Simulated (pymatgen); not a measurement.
# X-ray and neutron powder patterns of FeSe₂

FeSe₂ in the orthorhombic space group Pnnm, a = 4.800 Å, b = 5.782 Å and c = 3.583 Å. The two patterns below are simulations from the same structure, for Mo Kα₁ radiation (0.7093 Å) and neutrons of 1.225 Å (without magnetic scattering). The axis Q = 4π sin θ/λ doesn’t depend on the wavelength, so lines of the same planes stand at the same place.

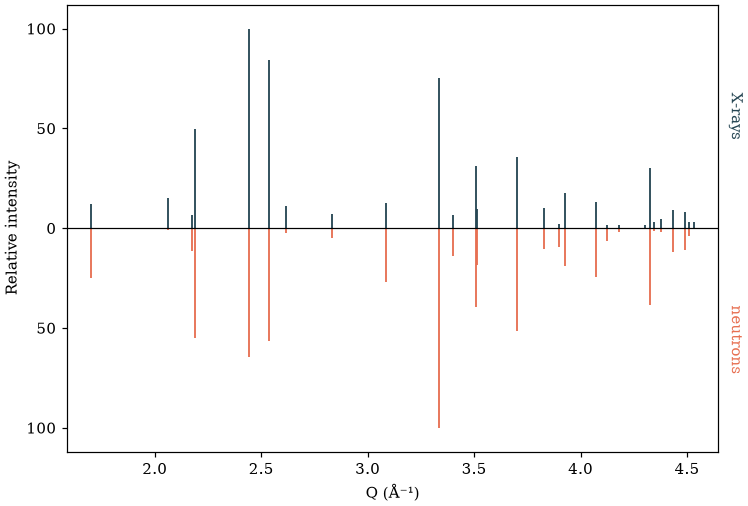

In the range that both cover, (111) (d = 2.572 Å) is the strongest line with X-rays and (211) (d = 1.885 Å) with neutrons. (111) goes from 100 % with X-rays to 65 % with neutrons. X-rays scatter from electrons, so Se with 34 of them outweighs Fe with 26, and the atoms' scattering falls off towards high Q. Neutrons scatter from nuclei, without such a fall-off, and with scattering lengths that have nothing to do with the number of electrons: 8.0 fm for Se and 9.4 fm for Fe. The X-ray pattern was computed with B factors of 1.0 to 1.1 Å², the neutron pattern with a B factor of 0.5 Å². Both patterns are scaled to their strongest line in the range shown; lines under about 0.5 % are missing.

Run times and hardware (pymatgen, FeSe2), all on 1 thread of Arm Neoverse N1, shared host:

| run | wall time |
| --- | --- |
| X-ray powder pattern | 2.2 s |
| neutron powder pattern | 2.2 s |
